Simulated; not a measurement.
## LaGaO3, mode at q = (-0.5, -0.5, -0.5) of 213.0i cm⁻¹, pattern of space group no. 167: energy from the parent against largest atomic shift, fitted and tested on a withheld row

System: LaGaO3, mode at q = (-0.5, -0.5, -0.5) of 213.0i cm⁻¹, pattern of space group no. 167, 2 La, 2 Ga and 6 O in the cell. Cell as run: a = 5.466, b = 5.466, c = 5.466 Å, angles 90.0, 60.0, 60.0°, 10 atoms. From the study “What LaGaO3 (Pm-3m) distorts into”.

Method: DFT PBEsol, scalar-relativistic, plane waves, PAW; PAW set soft_1. Settings shared by all rows: cutoff 420 eV. Of the 4 patterns followed to their end from this parent, this one ends 0.718 meV/atom above the lowest, Imma. Another end point lies within 1 meV/atom; how such a difference moves with mesh and cutoff was not tested. Each path keeps the symmetry of its pattern, so a lower phase may lie along a pattern not tried. Spin-orbit coupling is left out, which can matter for the heavy elements here.

Computed values, one withheld:

| largest atomic shift (Å) | energy from the parent (meV/atom) |
| --- | --- |
| 0 | 0.0 |
| 0.04 | -1.3 |
| 0.08 | ? |
| 0.14 | -14.2 |
| 0.22 | -30.1 |
| 0.32 | -44.7 |
| 0.45 | -22.6 |
| 0.6 | 136.2 |

**Question.** Fit the rows given and predict the energy from the parent at largest atomic shift = 0.08 Å.

**Law.** Measured from the parent, where it is zero, the energy is expanded in even powers of the amplitude, as for a mode whose two signs are alike. In symbols, E = c2 u² + c4 u⁴ + c6 u⁶, with energy from the parent in meV/atom.

**Fit.** Least squares on 6 rows gives c2 = -785.028, c4 = 3449.45 and c6 = -605.386.

| largest atomic shift (Å) | computed | fit | computed − fit |
| --- | --- | --- | --- |
| 0.04 | -1.3 | -1.25 | -0.05 |
| 0.14 | -14.2 | -14.07 | -0.13 |
| 0.22 | -30.1 | -29.98 | -0.12 |
| 0.32 | -44.7 | -44.87 | 0.17 |
| 0.45 | -22.6 | -22.55 | -0.05 |
| 0.6 | 136.2 | 136.19 | 0.01 |

The quadratic term is negative, so the parent is unstable along this mode; the fit's minimum lies at u = 0.343 Å, 45.6 meV/atom down.

**Prediction.** At largest atomic shift = 0.08 Å the law predicts -4.88 meV/atom. The computed value is -5.0 meV/atom, 0.12 below the prediction. The row lies between fitted rows, so this is an interpolation. The miss is about equal to the rms residual of the fit, 0.10.

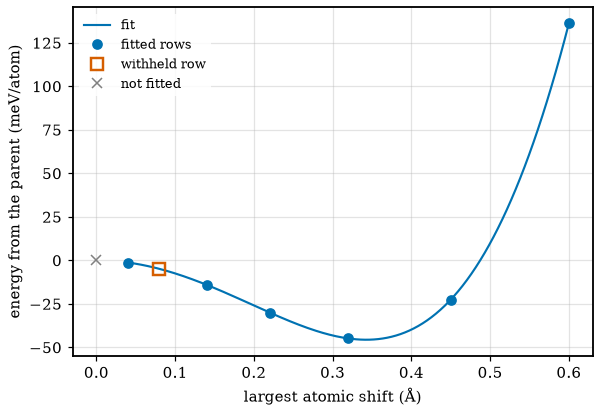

The rows, the fitted law and the withheld row.

Measured cost of this study's runs, whether or not they are used above (PBEsol, LaGaO3, cutoff 420 eV), all on 4 threads of Arm Neoverse V1, shared host:

| run | atoms | k-mesh | q-mesh | runs | wall time |
| --- | --- | --- | --- | --- | --- |
| SCF | 5 | 6×6×6 | – | 1 | 1.9 s |
| cell relaxation | 5 | 6×6×6 | – | 1 | 4.7 s |
| cell relaxation | 5 | 8×8×8 | – | 1 | 2.7 s |
| DFPT phonons and Raman tensors | 5 | 8×8×8 | – | 1 | 2.5 min |
| DFPT phonons | 5 | 8×8×8 | 4×4×4 | 3 | 13 to 15 min each |
| SCF | 5 | 8×8×8 | – | 2 | 1.2 to 1.3 s each |
| SCF | 10 | 6×6×6 | – | 16 | 2.4 to 5.2 s each |
| cell relaxation | 10 | 6×6×6 | – | 2 | 8.9 to 29 s each |
| DFPT phonons | 10 | 6×6×6 | – | 1 | 6.9 min |

[Hosts, paths, dates, database ids (printed as entryN), source tags and the programs' standing remarks are cut or masked in the printed files.]
